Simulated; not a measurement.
## Geometry relaxation, with input and output: ScAlPb (part 1 of 2)

System: ScAlPb (Cmcm, 6 atoms in the cell).
Method: DFT PBEsol, scalar-relativistic, plane waves, PAW, no spin polarisation.

The structure was made by swapping elements on the sites of another compound; it need not be a known phase. It belongs to a series of runs on one base structure; here: Ge -> Pb, Y -> Sc on all its sites, cell and atoms relaxed. Figures and captions count atoms from 1; the log counts them from 0 in places.

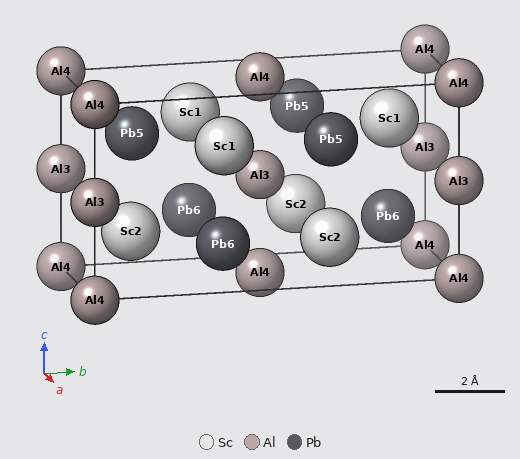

*The structure as given in the input (spheres-only view of the cell 2 times as large as that of the calculation, set on its symmetry axes, seen slightly off an axis; atoms are numbered from 1 in the order of the input). An atom can appear more than once, as a periodic image.*

Input file
```yaml
crystal:
  lattice:
    - [2.066504677, -5.4399321302, 0.0]
    - [2.066504677, 5.4399321302, 0.0]
    - [0.0, 0.0, 5.8547953057]
  atoms:
    - { symbol: Sc, position: [0.644819418, 0.355180582, 0.75] }
    - { symbol: Sc, position: [0.355180582, 0.644819418, 0.25] }
    - { symbol: Al, position: [0.0, 0.0, 0.5] }
    - { symbol: Al, position: [0.0, 0.0, 0.0] }
    - { symbol: Pb, position: [0.3516187358, 0.6483812642, 0.75] }
    - { symbol: Pb, position: [0.6483812642, 0.3516187358, 0.25] }
basis:
  ecutwfc: 420
kpoints:
  mp_grid: { grid: [10, 10, 6] }
hamiltonian:
  xc: pbesol
scf:
  occupations: { method: gaussian, width: 0.1 }
output:
  forces: true
  stress: true
  eigenvalues: true
  write_density: true
  write_potential: true
  elf: true
  volumetric_format: npy
relax:
  adjacent_minimum: "off"
  f_tol: 0.01
  max_steps: 60
  cell: { stress_tol: 0.1 }
```

Run on 1 thread of Arm Neoverse V2, 24 GiB of memory available, shared host.

Launched with:
```bash
dft run input.yaml --threads 1 --pin off --max-ram 2560MiB --backend cpu --events-out ev --progress --plain --runs-dir out
```

What the program printed
```
Engine: dft, aarch64-unknown-linux-gnu
Pseudopotentials: kind: paw
Pseudopotential: Sc, paw, valence charge 11, recommended cutoff 420 eV (normal), Sc.paw
Pseudopotential: Al, paw, valence charge 3, recommended cutoff 420 eV (normal), Al.paw
Pseudopotential: Pb, paw, valence charge 14, recommended cutoff 420 eV (normal), Pb.paw
Functional definition: PBEsol
  exchange = pbesol_x
  correlation = pbesol_c
Crystal: 6 atoms, lattice volume = 131.635 Å³
Basis set: ecut = 420 eV, 2551 PW (Γ), exchange–correlation on 80×80×80 points (8 copies of the dense FFT grid, shifted against one another)
Bands: 34, of which v1, the nominal top of the filled ones, is band 28 counted from 1 (27 counted from 0)
Symmetry: 8 space group operations
Space group: Cmcm (ITA 63), of the structure as read, at distance tolerance 5.1e-5 Å
k-points: 124 of 600
Non-local potential: Sc, projectors of the file, l = 0: 3, l = 1: 2, l = 2: 3, l = 3: 1
Non-local potential: Al, projectors of the file, l = 0: 2, l = 1: 2, l = 2: 1
Non-local potential: Pb, projectors of the file, l = 0: 2, l = 1: 2, l = 2: 2, l = 3: 2
PAW form: soft (Blöchl's): semilocal exchange-correlation on the pseudo side does not see the compensation charge
PAW frozen core: Sc, regenerated for the run's functional, and the local potential with it (the file was generated under x = pbe(κ = 0.804, μ = 0.2195149727645171), c = pbe(β = 0.06672455060314922))
PAW frozen core: Al, regenerated for the run's functional, and the local potential with it (the file was generated under x = pbe(κ = 0.804, μ = 0.2195149727645171), c = pbe(β = 0.06672455060314922))
PAW frozen core: Pb, regenerated for the run's functional, and the local potential with it (the file was generated under x = pbe(κ = 0.804, μ = 0.2195149727645171), c = pbe(β = 0.06672455060314922))
PAW one-centre angular grid: Sc, 590 points (default); XC on 64 Gauss nodes
PAW one-centre angular grid: Al, 110 points (default); XC on 64 Gauss nodes
PAW one-centre angular grid: Pb, 590 points (default); XC on 64 Gauss nodes
Initial density: superposition of atomic densities (neutral atoms: chi_scale 0, normalization atom), corrected by the library's trained network
Initial wavefunctions: pseudopotential atomic-orbital guess
Functional: x = pbesol(κ = 0.804, μ = 0.12345679012345678), c = pbesol(β = 0.046)
SCF iter   1: F=—  HF=-28783.303421 eV  |F-HF|=—  |Δ(HF+E_count)|=         —  Δρ=4.13e-3  dr2=2.73e-2  ethr=1.77e-3  ⟨swp⟩=6.6  Hψ=19042  notcnv=0
preconditioner: auto → Kerker (q_TF=auto, 2.366 Å⁻¹)  [metal: Δε(μ)=0.010 eV  Ē_g=11.717 eV  σ=0.100 eV  W_gap=0.06  n_scr=28 (ndim 8)  ℏωp=20.5 eV  f_vac=0.000  D(μ)=3.14/eV (n_scr^D=20)]
SCF iter   2: F=—  HF=-28783.299067 eV  |F-HF|=—  |Δ(HF+E_count)|=   4.35e-3  Δρ=1.85e-3  dr2=6.06e-3  ethr=4.87e-5  ⟨swp⟩=2.3  Hψ=7229  notcnv=0  defer=112
SCF iter   3: F=—  HF=-28783.297606 eV  |F-HF|=—  |Δ(HF+E_count)|=   1.46e-3  Δρ=4.77e-4  dr2=6.79e-4  ethr=1.08e-5  ⟨swp⟩=2.5  Hψ=6026  notcnv=0  defer=112
SCF iter   4: F=—  HF=-28783.297448 eV  |F-HF|=—  |Δ(HF+E_count)|=   1.59e-4  Δρ=7.80e-5  dr2=1.64e-5  ethr=1.21e-6  ⟨swp⟩=2.0  Hψ=5291  notcnv=0  defer=112
SCF iter   5: F=—  HF=-28783.297400 eV  |F-HF|=—  |Δ(HF+E_count)|=   4.79e-5  Δρ=2.94e-5  dr2=1.32e-6  ethr=2.92e-8  ⟨swp⟩=2.0  Hψ=5320  notcnv=0  defer=112
SCF iter   6: F=—  HF=-28783.297400 eV  |F-HF|=—  |Δ(HF+E_count)|=   8.03e-8  Δρ=7.73e-6  dr2=1.17e-7  ethr=2.37e-9  ⟨swp⟩=2.1  Hψ=5159  notcnv=0  defer=112
SCF iter   7: F=-28783.297400 eV  HF=-28783.297400 eV  |F-HF|=3.74e-9  |Δ(HF+E_count)|=   2.51e-8  Δρ=2.58e-6  dr2=7.41e-9  ethr=1.79e-10  ⟨swp⟩=14.6  Hψ=30047  notcnv=0
SCF 1 converged in 7 iterations: F = -28783.297400 eV  dr2 = 7.41e-9
  greatest PAW one-centre occupation: 0.998 electrons in one spin orbital (limit 2), on the Sc atom at site 1 (counted from 0), in its partial waves of l = 0
relax step   1: F+E_penalty+E_count = -28783.29739970 eV  Δ(F+E_penalty+E_count) = +0.000e0 eV  max|allowed force component| = 7.959e-2 eV/Å  Δτ_max = 0.0000 Å  P = -0.244 GPa  Ω = 131.635 Å³  (7 SCF iters, dr2 threshold 1.00e-7 eV, accepted)
Crystal: 6 atoms, lattice volume = 130.424 Å³
Basis set: ecut = 420 eV, 2543 PW (Γ), exchange–correlation on 80×80×80 points (8 copies of the dense FFT grid, shifted against one another)
Initial density: handed on by an earlier stage of this run
Initial wavefunctions: those handed on with the density
iter 1 solved again at ethr=2.31e-5 eV; its pass at ethr=3.10e-3 eV (dr2=1.29e-2 eV) is discarded
SCF iter   1: F=—  HF=-28783.300519 eV  |F-HF|=—  |Δ(HF+E_count)|=         —  Δρ=1.95e-3  dr2=1.33e-2  ethr=2.31e-5  ⟨swp⟩=1.5  Hψ=21686  notcnv=0
preconditioner: auto → Kerker (q_TF=auto, 2.370 Å⁻¹)  [metal: Δε(μ)=0.005 eV  Ē_g=11.691 eV  σ=0.100 eV  W_gap=0.03  n_scr=28 (ndim 8)  ℏωp=20.6 eV  f_vac=0.000  D(μ)=3.07/eV (n_scr^D=20)]
SCF iter   2: F=—  HF=-28783.298588 eV  |F-HF|=—  |Δ(HF+E_count)|=   1.93e-3  Δρ=1.10e-3  dr2=4.94e-3  ethr=2.31e-5  ⟨swp⟩=1.3  Hψ=4256  notcnv=0
SCF iter   3: F=—  HF=-28783.297427 eV  |F-HF|=—  |Δ(HF+E_count)|=   1.16e-3  Δρ=1.85e-4  dr2=1.64e-4  ethr=8.81e-6  ⟨swp⟩=2.0  Hψ=5198  notcnv=0
SCF iter   4: F=—  HF=-28783.297349 eV  |F-HF|=—  |Δ(HF+E_count)|=   7.76e-5  Δρ=6.26e-5  dr2=7.11e-6  ethr=2.93e-7  ⟨swp⟩=2.0  Hψ=5377  notcnv=0
iter 5 did not close the SCF: its close was put off for the readings that it lacked (scf_convergence_deferred on its scf_iter line)
SCF iter   5: F=-28783.297349 eV  HF=-28783.297349 eV  |F-HF|=1.12e-7  |Δ(HF+E_count)|=   5.59e-7  Δρ=1.47e-5  dr2=3.46e-7  ethr=1.27e-8  ⟨swp⟩=2.1  Hψ=5679  notcnv=0
SCF iter   6: F=-28783.297349 eV  HF=-28783.297349 eV  |F-HF|=1.00e-8  |Δ(HF+E_count)|=   5.30e-9  Δρ=3.61e-6  dr2=2.13e-8  ethr=6.17e-10  ⟨swp⟩=9.4  Hψ=31657  notcnv=0
SCF 2 converged in 6 iterations: F = -28783.297349 eV  dr2 = 2.13e-8
relax step   2: F+E_penalty+E_count = -28783.29734867 eV  Δ(F+E_penalty+E_count) = +5.103e-5 eV  max|allowed force component| = 1.125e-1 eV/Å  Δτ_max = 0.0259 Å  P = +0.258 GPa  Ω = 130.424 Å³  energy of the carried Pulay correction = +1.908e-4 eV  (6 SCF iters, dr2 threshold 6.00e-7 eV, rejected (line search))
Crystal: 6 atoms, lattice volume = 131.117 Å³
iter 1 solved again at ethr=4.56e-6 eV; its pass at ethr=3.10e-3 eV (dr2=2.55e-3 eV) is discarded
SCF iter   1: F=—  HF=-28783.300877 eV  |F-HF|=—  |Δ(HF+E_count)|=         —  Δρ=1.09e-3  dr2=2.74e-3  ethr=4.56e-6  ⟨swp⟩=3.0  Hψ=22457  notcnv=0
preconditioner: auto → Kerker (q_TF=auto, 2.368 Å⁻¹)  [metal: Δε(μ)=0.003 eV  Ē_g=11.711 eV  σ=0.100 eV  W_gap=0.02  n_scr=28 (ndim 8)  ℏωp=20.5 eV  f_vac=0.000  D(μ)=3.12/eV (n_scr^D=20)]
SCF iter   2: F=—  HF=-28783.300463 eV  |F-HF|=—  |Δ(HF+E_count)|=   4.15e-4  Δρ=5.97e-4  dr2=8.97e-4  ethr=4.56e-6  ⟨swp⟩=1.8  Hψ=4462  notcnv=0
SCF iter   3: F=—  HF=-28783.300235 eV  |F-HF|=—  |Δ(HF+E_count)|=   2.27e-4  Δρ=1.15e-4  dr2=6.77e-5  ethr=1.60e-6  ⟨swp⟩=2.0  Hψ=4988  notcnv=0
SCF iter   4: F=—  HF=-28783.300176 eV  |F-HF|=—  |Δ(HF+E_count)|=   5.96e-5  Δρ=4.23e-5  dr2=3.87e-6  ethr=1.21e-7  ⟨swp⟩=2.0  Hψ=5129  notcnv=0
SCF iter   5: F=—  HF=-28783.300175 eV  |F-HF|=—  |Δ(HF+E_count)|=   3.96e-7  Δρ=1.21e-5  dr2=1.50e-7  ethr=6.91e-9  ⟨swp⟩=2.8  Hψ=7635  notcnv=0
SCF iter   6: F=—  HF=-28783.300175 eV  |F-HF|=—  |Δ(HF+E_count)|=   1.95e-8  Δρ=3.14e-6  dr2=1.49e-8  ethr=2.67e-10  ⟨swp⟩=2.0  Hψ=7521  notcnv=0
SCF iter   7: F=—  HF=-28783.300175 eV  |F-HF|=—  |Δ(HF+E_count)|=   1.75e-9  Δρ=7.81e-7  dr2=9.01e-10  ethr=2.66e-11  ⟨swp⟩=2.1  Hψ=6959  notcnv=0
SCF iter   8: F=-28783.300175 eV  HF=-28783.300175 eV  |F-HF|=3.64e-11  |Δ(HF+E_count)|=  1.46e-10  Δρ=2.38e-7  dr2=6.89e-11  ethr=1.00e-12  ⟨swp⟩=8.2  Hψ=23100  notcnv=0
SCF 3 converged in 8 iterations: F = -28783.300175 eV  dr2 = 6.89e-11
relax step   3: F+E_penalty+E_count = -28783.30017541 eV  Δ(F+E_penalty+E_count) = -2.776e-3 eV  max|allowed force component| = 1.330e-2 eV/Å  Δτ_max = 0.0153 Å  P = -0.037 GPa  Ω = 131.117 Å³  energy of the carried Pulay correction = +8.145e-5 eV  (8 SCF iters, accepted)
Crystal: 6 atoms, lattice volume = 131.023 Å³
iter 1 solved again at ethr=1.19e-6 eV; its pass at ethr=3.10e-3 eV (dr2=6.68e-4 eV) is discarded
SCF iter   1: F=—  HF=-28783.300547 eV  |F-HF|=—  |Δ(HF+E_count)|=         —  Δρ=4.30e-4  dr2=7.31e-4  ethr=1.19e-6  ⟨swp⟩=2.9  Hψ=21296  notcnv=0
preconditioner: auto → Kerker (q_TF=auto, 2.368 Å⁻¹)  [metal: Δε(μ)=0.005 eV  Ē_g=11.701 eV  σ=0.100 eV  W_gap=0.03  n_scr=28 (ndim 8)  ℏωp=20.5 eV  f_vac=0.000  D(μ)=3.10/eV (n_scr^D=20)]
SCF iter   2: F=—  HF=-28783.300438 eV  |F-HF|=—  |Δ(HF+E_count)|=   1.09e-4  Δρ=2.40e-4  dr2=2.52e-4  ethr=1.19e-6  ⟨swp⟩=1.1  Hψ=4225  notcnv=0
SCF iter   3: F=—  HF=-28783.300369 eV  |F-HF|=—  |Δ(HF+E_count)|=   6.86e-5  Δρ=4.25e-5  dr2=1.12e-5  ethr=4.50e-7  ⟨swp⟩=2.0  Hψ=5405  notcnv=0
SCF iter   4: F=—  HF=-28783.300321 eV  |F-HF|=—  |Δ(HF+E_count)|=   4.81e-5  Δρ=1.81e-5  dr2=5.43e-7  ethr=2.00e-8  ⟨swp⟩=2.0  Hψ=5389  notcnv=0
SCF iter   5: F=—  HF=-28783.300321 eV  |F-HF|=—  |Δ(HF+E_count)|=   1.05e-7  Δρ=5.08e-6  dr2=3.71e-8  ethr=9.69e-10  ⟨swp⟩=2.6  Hψ=6952  notcnv=0
SCF iter   6: F=-28783.300321 eV  HF=-28783.300321 eV  |F-HF|=8.44e-10  |Δ(HF+E_count)|=   7.84e-9  Δρ=1.29e-6  dr2=2.66e-9  ethr=5.37e-11  ⟨swp⟩=9.9  Hψ=27248  notcnv=0
SCF 4 converged in 6 iterations: F = -28783.300321 eV  dr2 = 2.66e-9
relax step   4: F+E_penalty+E_count = -28783.30032073 eV  Δ(F+E_penalty+E_count) = -1.453e-4 eV  max|allowed force component| = 1.841e-3 eV/Å  Δτ_max = 0.0059 Å  P = +0.005 GPa  Ω = 131.023 Å³  energy of the carried Pulay correction = +9.628e-5 eV  (6 SCF iters, dr2 threshold 3.01e-8 eV, accepted)
Initial wavefunctions: pseudopotential atomic-orbital guess (no wavefunctions were taken with the density)
iter 1 solved again at ethr=4.16e-7 eV; its pass at ethr=3.10e-3 eV (dr2=2.33e-4 eV) is discarded
SCF iter   1: F=—  HF=-28783.300269 eV  |F-HF|=—  |Δ(HF+E_count)|=         —  Δρ=7.08e-6  dr2=1.67e-8  ethr=4.16e-7  ⟨swp⟩=3.5  Hψ=29586  notcnv=0
eigensolver tolerance schedule: the retry pair's looser diagonalisation over-reported the residual by 13936.38 of it (diagonalisation noise at an unbounded share of the residual, at the tolerance the schedule requests for it); recorded, not acted on — ethr = c·dr2/N_el stays at c = 1.0e-1
preconditioner: auto → Kerker (q_TF=auto, 2.368 Å⁻¹)  [metal: Δε(μ)=0.004 eV  Ē_g=11.701 eV  σ=0.100 eV  W_gap=0.02  n_scr=28 (ndim 8)  ℏωp=20.5 eV  f_vac=0.000  D(μ)=3.10/eV (n_scr^D=20)]
SCF iter   2: F=—  HF=-28783.300227 eV  |F-HF|=—  |Δ(HF+E_count)|=   4.14e-5  Δρ=3.89e-6  dr2=4.86e-9  ethr=2.98e-11  ⟨swp⟩=4.0  Hψ=10083  notcnv=0
SCF iter   3: F=—  HF=-28783.300227 eV  |F-HF|=—  |Δ(HF+E_count)|=   2.17e-9  Δρ=9.20e-7  dr2=5.45e-10  ethr=8.68e-12  ⟨swp⟩=2.0  Hψ=5912  notcnv=0
iter 4 did not close the SCF: its close was put off for the readings that it lacked (scf_convergence_deferred on its scf_iter line)
SCF iter   4: F=-28783.300227 eV  HF=-28783.300227 eV  |F-HF|=4.00e-11  |Δ(HF+E_count)|=  1.06e-10  Δρ=2.10e-7  dr2=9.68e-11  ethr=1.00e-12  ⟨swp⟩=2.0  Hψ=5413  notcnv=0
iter 5 did not close the SCF: its close was put off for the readings that it lacked (scf_convergence_deferred on its scf_iter line)
SCF iter   5: F=-28783.300227 eV  HF=-28783.300227 eV  |F-HF|=2.55e-11  |Δ(HF+E_count)|=  3.64e-12  Δρ=6.08e-8  dr2=8.03e-12  ethr=1.00e-12  ⟨swp⟩=1.0  Hψ=4216  notcnv=0
iter 6 did not close the SCF: its close was put off for the readings that it lacked (scf_convergence_deferred on its scf_iter line)
SCF iter   6: F=-28783.300227 eV  HF=-28783.300227 eV  |F-HF|=1.82e-11  |Δ(HF+E_count)|=  7.28e-12  Δρ=1.35e-8  dr2=1.81e-13  ethr=1.00e-12  ⟨swp⟩=1.0  Hψ=4216  notcnv=0
iter 7 did not close the SCF: its close was put off for the readings that it lacked (scf_convergence_deferred on its scf_iter line)
SCF iter   7: F=-28783.300227 eV  HF=-28783.300227 eV  |F-HF|=1.82e-11  |Δ(HF+E_count)|=    0.00e0  Δρ=2.91e-9  dr2=1.14e-14  ethr=1.00e-12  ⟨swp⟩=1.0  Hψ=4216  notcnv=0
SCF iter   8: F=-28783.300227 eV  HF=-28783.300227 eV  |F-HF|=7.28e-12  |Δ(HF+E_count)|=  2.18e-11  Δρ=1.27e-9  dr2=2.69e-15  ethr=1.00e-12  ⟨swp⟩=3.9  Hψ=14379  notcnv=0
SCF 5 converged in 8 iterations: F = -28783.300227 eV  dr2 = 2.69e-15
relax step   5: F+E_penalty+E_count = -28783.30022744 eV  Δ(F+E_penalty+E_count) = +9.330e-5 eV  max|allowed force component| = 1.838e-3 eV/Å  Δτ_max = 0.0000 Å  P = +0.004 GPa  Ω = 131.023 Å³  stress off target by 1.06e-2 GPa  SCF on the basis re-selected at this cell (its energy is not comparable with the rows above)  (8 SCF iters)
```

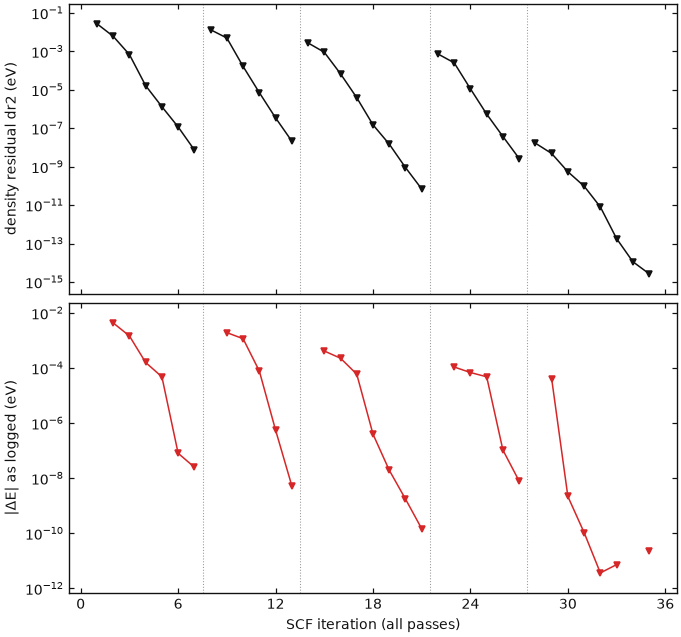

*Convergence of the self-consistent field: density residual dr2 and size of the energy change against the SCF iteration. The dotted lines part the SCF passes of the relaxation: geometry steps, rejected trials and re-solves on a re-selected basis.*

The 5 passes take 6 to 8 iterations each, 35 in all.

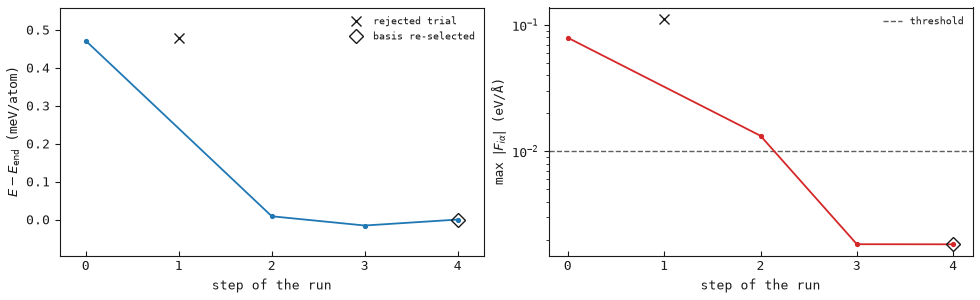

*Progress of the relaxation, step by step (the first geometry is step 0 here and step 1 in the log).*

Timing: the PBEsol cell relaxation behind this (6 atoms in its input) took 3.1 min of wall time on one thread of Arm Neoverse V2. The machine was shared, so the time is rough. The program was a development build.
